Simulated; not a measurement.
**NiO (Fm-3m): magnetic orders compared**

Which of a few magnetic orders of NiO (Fm-3m) is lowest at one geometry?

Computed with an electronic-structure code (DFT PBE+U (U_eff = 6.2 eV on Ni 3d), scalar-relativistic, plane waves, PAW, unless a step's input says otherwise).

1 further run of the same task is left out (set aside as unsound or not needed).

### 1 The starting structure

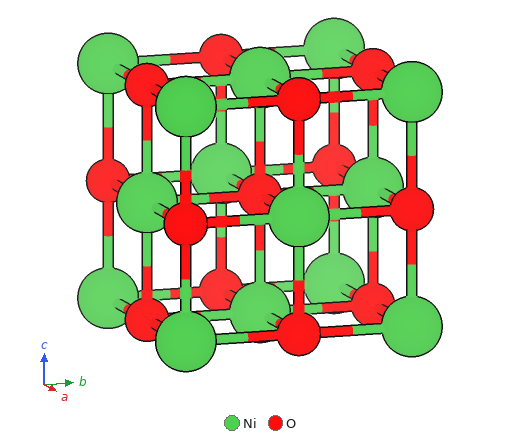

Start, viewed slightly off an axis; nickel green, oxygen red. Atoms on the faces are drawn again on the opposite ones. The cell drawn here is the conventional one.

As a file:

```cif
data_structure
_symmetry_space_group_name_H-M 'P 1'
_symmetry_Int_Tables_number 1
_cell_length_a 2.9499
_cell_length_b 2.9499
_cell_length_c 2.9499
_cell_angle_alpha 60.000
_cell_angle_beta 60.000
_cell_angle_gamma 60.000
_cell_volume 18.15
loop_
_atom_site_label
_atom_site_type_symbol
_atom_site_fract_x
_atom_site_fract_y
_atom_site_fract_z
_atom_site_occupancy
Ni1 Ni 0.00000 0.00000 0.00000 1
O1 O 0.50000 0.50000 0.50000 1
```

At PBE+U (U_eff = 6.2 eV on Ni 3d), an earlier run found 14.34 GPa for this cell of 9.076 Å³/atom (10×10×10 mesh). The cell is compressed at this level.

### 2 Coarse mesh, to find the state of the open shells

File input.yaml:

```yaml
crystal:
  lattice:
    - [0.0, 2.0859016414, -2.0859016414]
    - [0.0, 2.0859016414, 2.0859016414]
    - [4.1718032828, 0.0, 0.0]
  atoms:
    - { symbol: Ni, position: [0.0, 0.0, 0.0], spin: 2.0 }
    - { symbol: O, position: [0.0, 1.0, 0.5] }
    - { symbol: Ni, position: [0.5, 0.5, 0.5], spin: -2.0 }
    - { symbol: O, position: [0.5, 1.5, 1.0] }
basis:
  ecutwfc: 420
  ecutrho_ratio: 4
kpoints:
  mp_grid: { grid: [5, 5, 4] }
hamiltonian:
  xc: pbe
  hubbard: { sites: [{ species: Ni, l: d, u_eff: 6.2 }] }
scf:
  occupations: { method: gaussian, width: 0.05 }
output:
  forces: true
  stress: true
  eigenvalues: true
  populations: true
  hubbard: { sites: [{ species: Ni, l: d }] }
magnetization:
  spin_polarized: true
```

The run is started by

```bash
$ dft run input.yaml --threads 4 --pin off --max-ram 10240MiB --backend cpu --events-out ev --progress --plain --runs-dir out
```

Log:

```text
Warning: RAYON_NUM_THREADS=4 ignored (pool sized by the plan → 4); use --threads N
Ni: projections on atomic orbitals take those of the free atom [Ne] 3s2 3p6 3d8 4s2, of charge +0.00 (hamiltonian.pseudopotentials.projection_atoms); the dataset's partial waves leave at most 1.6e-6 of an orbital's norm unspanned inside its sphere
O: projections on atomic orbitals take those of the free atom [He] 2s2 2p4, of charge +0.00 (hamiltonian.pseudopotentials.projection_atoms); the dataset's partial waves leave at most 1.9e-8 of an orbital's norm unspanned inside its sphere
Engine: dft, aarch64-unknown-linux-gnu
Pseudopotentials: kind: paw
Pseudopotential: Ni, paw, valence charge 18, recommended cutoff 420 eV (normal), Ni.paw
Pseudopotential: O, paw, valence charge 6, recommended cutoff 420 eV (normal), O.paw
Functional definition: PBE
  parameter kappa = 0.804
  parameter beta = 0.06672455060314922
  exchange = pbe_x(kappa = kappa, mu = beta*pi^2/3)
  correlation = pbe_c(beta = beta)
Crystal: 4 atoms, lattice volume = 36.303 Å³
Basis set: ecut = 420 eV, 681 PW (Γ), exchange–correlation on 40×40×60 points (8 copies of the dense FFT grid, shifted against one another)
Bands: 32, of which v1, the nominal top of the filled ones, is band 24 counted from 1 (23 counted from 0)
Symmetry: 16 space group operations
Space group: P4/mmm (ITA 123), of the structure as read, at distance tolerance 3.3e-5 Å
Magnetic group: BNS 123.350 (UNI 1010), of the structure as read, at distance tolerance 3.3e-5 Å
k-points: 18 of 100
Non-local potential: Ni, projectors of the file, l = 0: 3, l = 1: 2, l = 2: 3, l = 3: 1
Non-local potential: O, projectors of the file, l = 0: 2, l = 1: 2, l = 2: 1
PAW form: soft (Blöchl's): semilocal exchange-correlation on the pseudo side does not see the compensation charge
PAW one-centre angular grid: Ni, 590 points (default); XC on 64 Gauss nodes
PAW one-centre angular grid: O, 110 points (default); XC on 64 Gauss nodes
Initial density: superposition of atomic densities (chi_scale 0.1, normalization cell, long waves kept (reshape's long-wave potential 0.00 eV rms))
Starting moments: Σ|m| = 4 μB on 2 of 4 sites
Starting magnetic order: antiferromagnet; a translation exchanges its spin sublattices: spin-degenerate at every k-point
Initial wavefunctions: pseudopotential atomic-orbital guess
Functional: x = pbe(κ = 0.804, μ = 0.2195149727645171), c = pbe(β = 0.06672455060314922)
SCF iter   1: F=—  HF=-12811.319359 eV  |F-HF|=—  |Δ(HF+E_count)|=         —  Δρ=2.88e-1 (↑2.88e-1 ↓2.88e-1)  dr2=6.25e1  dr2_m=9.14e0  M=0.000 μB ∫|m|=0.999 μB  β_m=0.30  ethr=3.10e-3  ⟨swp⟩=5.3  Hψ=2057  notcnv=0  defer=7
preconditioner: auto → none  [insulator: Δε(μ)=0.087 eV  Ē_g=14.954 eV  σ=0.050 eV  W_gap=0.77  n_scr=14 (ndim 8)  ℏωp=34.9 eV  f_vac=0.000  D(μ)=2.83/eV (n_scr^D=36)  ε∞_Penn≈6.4]
SCF iter   2: F=—  HF=-12812.444647 eV  |F-HF|=—  |Δ(HF+E_count)|=    1.13e0  Δρ=2.00e-1 (↑2.00e-1 ↓2.00e-1)  dr2=3.51e1  dr2_m=1.73e0  M=0.000 μB ∫|m|=3.957 μB  β_m=1.00  ethr=3.10e-3  ⟨swp⟩=4.0  Hψ=1560  notcnv=0  defer=43
preconditioner: auto → Kerker (q_TF=auto, 2.858 Å⁻¹)  [metal: Δε(μ)=0.033 eV  Ē_g=13.748 eV  σ=0.050 eV  W_gap=0.33  n_scr=14 (ndim 8)  ℏωp=34.9 eV  f_vac=0.000  D(μ)=5.23/eV (n_scr^D=90)]
spin=Collinear: Kerker preconditioning applied to the charge; magnetization (m = ρ↑ − ρ↓) channel mixes plain (no charge-response kernel on spin).
SCF iter   3: F=—  HF=-12806.704748 eV  |F-HF|=—  |Δ(HF+E_count)|=    5.74e0  Δρ=6.94e-2 (↑6.94e-2 ↓6.94e-2)  dr2=4.13e0  dr2_m=5.57e-2  M=0.000 μB ∫|m|=3.798 μB  β_m=0.30  ethr=3.10e-3  ⟨swp⟩=3.8  Hψ=1364  notcnv=0  defer=45
SCF iter   4: F=—  HF=-12815.958927 eV  |F-HF|=—  |Δ(HF+E_count)|=    9.25e0  Δρ=2.93e-1 (↑2.93e-1 ↓2.93e-1)  dr2=6.97e1  dr2_m=8.12e0  M=0.000 μB ∫|m|=1.270 μB  β_m=0.30  ethr=3.10e-3  ⟨swp⟩=3.9  Hψ=1407  notcnv=0  defer=66
SCF iter   5: F=—  HF=-12807.243254 eV  |F-HF|=—  |Δ(HF+E_count)|=    8.72e0  Δρ=4.43e-2 (↑4.43e-2 ↓4.43e-2)  dr2=4.99e-1  dr2_m=4.84e-1  M=0.000 μB ∫|m|=3.687 μB  β_m=1.00  ethr=3.10e-3  ⟨swp⟩=3.7  Hψ=1355  notcnv=0  defer=47
SCF iter   6: F=—  HF=-12808.052313 eV  |F-HF|=—  |Δ(HF+E_count)|=   8.09e-1  Δρ=3.02e-2 (↑3.02e-2 ↓3.02e-2)  dr2=9.56e-1  dr2_m=1.98e-2  M=0.000 μB ∫|m|=3.763 μB  β_m=1.00  ethr=1.04e-3  ⟨swp⟩=2.0  Hψ=794  notcnv=0  defer=51
SCF iter   7: F=—  HF=-12808.587563 eV  |F-HF|=—  |Δ(HF+E_count)|=   5.35e-1  Δρ=1.76e-2 (↑1.76e-2 ↓1.76e-2)  dr2=3.75e-1  dr2_m=1.43e-3  M=0.000 μB ∫|m|=3.773 μB  β_m=0.30  ethr=1.04e-3  ⟨swp⟩=2.0  Hψ=822  notcnv=0  defer=60
Mixer restart at iter 7: flushing history
spin-set hold released at iteration 7 (site moments contracting): the magnetisation degrees of freedom join the quasi-Newton model from the next iteration; the mixer history was flushed
SCF iter   8: F=—  HF=-12808.933279 eV  |F-HF|=—  |Δ(HF+E_count)|=   3.46e-1  Δρ=9.95e-3 (↑9.95e-3 ↓9.95e-3)  dr2=1.36e-1  dr2_m=2.84e-3  M=0.000 μB ∫|m|=3.780 μB  β_m=0.62  ethr=7.81e-4  ⟨swp⟩=2.3  Hψ=799  notcnv=0  defer=60
SCF iter   9: F=—  HF=-12809.339161 eV  |F-HF|=—  |Δ(HF+E_count)|=   4.06e-1  Δρ=9.17e-3 (↑9.17e-3 ↓9.17e-3)  dr2=8.12e-2  dr2_m=5.80e-3  M=0.000 μB ∫|m|=3.818 μB  β_m=0.58  ethr=2.83e-4  ⟨swp⟩=2.6  Hψ=1202  notcnv=0  defer=63
SCF iter  10: F=—  HF=-12809.323840 eV  |F-HF|=—  |Δ(HF+E_count)|=   1.53e-2  Δρ=2.67e-3 (↑2.67e-3 ↓2.67e-3)  dr2=3.49e-3  dr2_m=1.03e-3  M=0.000 μB ∫|m|=3.815 μB  β_m=0.79  ethr=1.69e-4  ⟨swp⟩=2.1  Hψ=891  notcnv=0  defer=63
SCF iter  11: F=—  HF=-12809.325131 eV  |F-HF|=—  |Δ(HF+E_count)|=   1.29e-3  Δρ=7.76e-4 (↑7.76e-4 ↓7.76e-4)  dr2=2.52e-4  dr2_m=2.24e-5  M=0.000 μB ∫|m|=3.810 μB  β_m=0.90  ethr=7.27e-6  ⟨swp⟩=2.1  Hψ=967  notcnv=0  defer=62
SCF iter  12: F=—  HF=-12809.325219 eV  |F-HF|=—  |Δ(HF+E_count)|=   8.88e-5  Δρ=2.00e-4 (↑2.00e-4 ↓2.00e-4)  dr2=2.24e-5  dr2_m=5.73e-8  M=0.000 μB ∫|m|=3.810 μB  β_m=0.92  ethr=5.26e-7  ⟨swp⟩=2.1  Hψ=755  notcnv=0  defer=62
SCF iter  13: F=—  HF=-12809.325217 eV  |F-HF|=—  |Δ(HF+E_count)|=   2.58e-6  Δρ=5.76e-5 (↑5.76e-5 ↓5.76e-5)  dr2=2.36e-6  dr2_m=9.24e-9  M=0.000 μB ∫|m|=3.810 μB  β_m=0.81  ethr=4.66e-8  ⟨swp⟩=2.0  Hψ=947  notcnv=0  defer=62
SCF iter  14: F=—  HF=-12809.325216 eV  |F-HF|=—  |Δ(HF+E_count)|=   4.27e-7  Δρ=1.34e-5 (↑1.34e-5 ↓1.34e-5)  dr2=1.60e-7  dr2_m=4.68e-9  M=0.000 μB ∫|m|=3.810 μB  β_m=0.90  ethr=4.91e-9  ⟨swp⟩=2.0  Hψ=797  notcnv=0  defer=62
SCF iter  15: F=-12809.325216 eV  HF=-12809.325216 eV  |F-HF|=9.64e-10  |Δ(HF+E_count)|=   9.98e-8  Δρ=2.81e-6 (↑2.81e-6 ↓2.81e-6)  dr2=6.91e-9  dr2_m=6.55e-10  M=0.000 μB ∫|m|=3.810 μB  ethr=2.08e-10  ⟨swp⟩=9.4  Hψ=2683  notcnv=0
SCF 1 converged in 15 iterations: F = -12809.325216 eV  dr2 = 6.91e-9
Symmetry: 4 space group operations
k-points: 33 of 100
Initial density: read from a saved state, or passed on in memory by an earlier SCF of this step, an earlier step, the calling program or the single point that the run made first
Starting moments: Σ|m| = 4 μB on 2 of 4 sites; this step starts from the density that it was given
Initial wavefunctions: those read from a saved state, or passed on in memory by an earlier step or the calling program
the translation (0.5, 0.5, 0.5) carries every atom to within crystal.symmetry.tolerance of an atom of its element with the starting moment reversed, but both spin channels are solved: the run starts from a saved state that isn't shown to keep it, or this solve from the single point that its walk made first
iter 1 solved again at ethr=1.44e-11 eV; its pass at ethr=2.08e-6 eV (dr2=6.91e-9 eV) is discarded
SCF iter   1: F=—  HF=-12809.325216 eV  |F-HF|=—  |Δ(HF+E_count)|=         —  Δρ=2.81e-6 (↑2.81e-6 ↓2.81e-6)  dr2=6.91e-9  dr2_m=6.54e-10  M=0.000 μB ∫|m|=3.810 μB  ethr=1.44e-11  ⟨swp⟩=1.0  Hψ=9508  notcnv=0
preconditioner: auto → none  [insulator: Δε(μ)=2.454 eV  Ē_g=15.102 eV  σ=0.050 eV  W_gap=1.00  n_scr=14 (ndim 8)  ℏωp=34.9 eV  f_vac=0.000  D(μ)=0.00/eV (n_scr^D=0)  ε∞_Penn≈6.3]
SCF converged after 15 iterations
Magnetization: 0.0000 μB (24.0000 up, 24.0000 down)
Absolute magnetization: 3.8169 μB (∫|ρ↑−ρ↓|, with the PAW one-centre terms)
Spin contamination: 2.0016 ħ² per cell (⟨S²⟩ above its minimum at these occupations)
Per-site moments (μB) at R_I (Å): [(1.727438778179334, 0.8604344270775), (-0.06993038443670997, 0.8604344270775), (-1.727438778179334, 0.8604344270775), (0.06993038443670997, 0.8604344270775)]
Free energy (F): -12809.325216 eV
Harris-Foulkes:  -12809.325216 eV  (|F-HF|=9.64e-10)
Internal energy: -12809.325216 eV  (E = F + TS)
E sigma→0 (E₀):  -12809.325216 eV
Fermi energy:    15.034738 eV
--- Per-component energies (eV) ---
  E_band       = -712.636631
  E_kinetic    = 900.803440
  E_local      = -7960.348532  (includes V_loc(G=0)·N_el)
  E_nonlocal   = 1379.782297
  E_hartree    = 3269.058145
  E_xc         = -312.622455
  E_vxc        = -401.030399  (∫ρ·V_xc dr)
  E_hubbard    = 1.494060  (on-site DFT+U / exact-exchange correction)
  E_vhub       = -48.105422  (the Hubbard potential's part of the band-sum identity)
  E_paw        = -3577.900762  (= ΣΔE_a)
  E_vpaw       = -1121.866823  (= ΣTr[D̂ρ^β])
  E_aug_tail   = 0.006411  (compensation charges beyond the density's cutoff)
  E_ewald      = -6509.597820
  E_smearing   = -0.000000  (= −TS)
  E_closure    = -0.000000  (closes the sum)
  Σ components = -12809.325216   (vs F -12809.325216, Δ=0.00e0)
--- Forces (eV/Å), atoms counted from 1 ---
  atom   1  Ni     0.00000000     0.00000000    -0.00000000
  atom   2  O      0.00000000     0.00000000     0.00000000
  atom   3  Ni     0.00000000     0.00000000     0.00000000
  atom   4  O      0.00000000     0.00000000     0.00000000
  max |Σ_I F_I| component: 6.31e-30 eV/Å
--- Stress (GPa, compression-positive) ---
       14.429533       0.000000       0.000000
        0.000000      14.529823       0.000000
        0.000000      -0.000000      14.529823
  P = ⅓ Tr σ = 14.4964 GPa (144.964 kbar)
--- Band table (eV; the first three rows and the last of 36) ---
  k-point 0 ↑: bands = ["-90.7800", "-88.5268", "-51.1535", "-51.1428", "-51.1428", "-48.9530", "-48.9430", "-48.9430", "-5.2787", "-3.8261", "7.5628", "7.5760", "8.0025", "8.0297", "8.4121", "8.4121", "8.8483", "9.8549", "9.8549", "10.8224", "10.8224", "12.2466", "12.2558", "12.2558", "16.2665", "16.2962", "16.5052", "20.7399", "25.5328", "26.6552", "31.3944", "31.3944"]
[... 3 lines left out ...]
Occupation matrices written to <dir>
--- Löwdin populations: 4 sites ---
  site symbol       q [e]    m [muB]
     0     Ni     16.7782     1.7362
     1      O      7.0991    -0.0912
     2     Ni     16.7782    -1.7362
     3      O      7.0991     0.0912
  spilling = 0.005109 (of n_electrons = 48.000000)
--- Occupation matrices: 2 shells (run DFT+U table (all-electron-ortho-atomic); ε = 9.81e-4) ---
  Ni0 d_3D: site group Oh (m-3m); on the run's cell D4h (4/mmm)
  Ni0 d_3D up     Tr n = 4.9909  λ = 0.997 0.997 0.999 0.999 0.999  [2× z2 0.50 (Eg 1.00) Eg(1.00)/A1g(0.50) | 3× xz 0.33 (T2g 1.00) T2g(1.00)/Eg(0.67)]
  Ni0 d_3D dn     Tr n = 3.2500  λ = 0.128 0.130 0.997 0.998 0.998  [x2-y2 0.75 (Eg 1.00) Eg(1.00)/A1g(1.00) | z2 0.75 (Eg 1.00) Eg(1.00)/B2g(1.00) | 3× xz 0.33 (T2g 1.00) T2g(1.00)/Eg(0.67)]
  Ni2 d_3D: site group Oh (m-3m); on the run's cell D4h (4/mmm)
  Ni2 d_3D up     Tr n = 3.2500  λ = 0.128 0.130 0.997 0.998 0.998  [x2-y2 0.75 (Eg 1.00) Eg(1.00)/A1g(1.00) | z2 0.75 (Eg 1.00) Eg(1.00)/B2g(1.00) | 3× xz 0.33 (T2g 1.00) T2g(1.00)/Eg(0.67)]
  Ni2 d_3D dn     Tr n = 4.9909  λ = 0.997 0.997 0.999 0.999 0.999  [2× z2 0.50 (Eg 1.00) Eg(1.00)/A1g(0.50) | 3× xz 0.33 (T2g 1.00) T2g(1.00)/Eg(0.67)]
  Tr n, λ and their labels are of the run-group-symmetrised matrices; stabiliser: 32 of 64 elements of G0×{1,Θ} (closed), max defect 2.4e-15 at τ = 2.1e-4
```

It took 3.5 s on 4 threads of Arm Neoverse N1, shared host; peak memory 0.44 GiB.

This gives: volume 9.076 Å³/atom, pressure 14.50 GPa, mesh gap 2.45 eV, moments in the atoms' spheres Ni 1.73, -1.73; O -0.07, 0.07 μB.

(Part 1 of 4 ends here.)
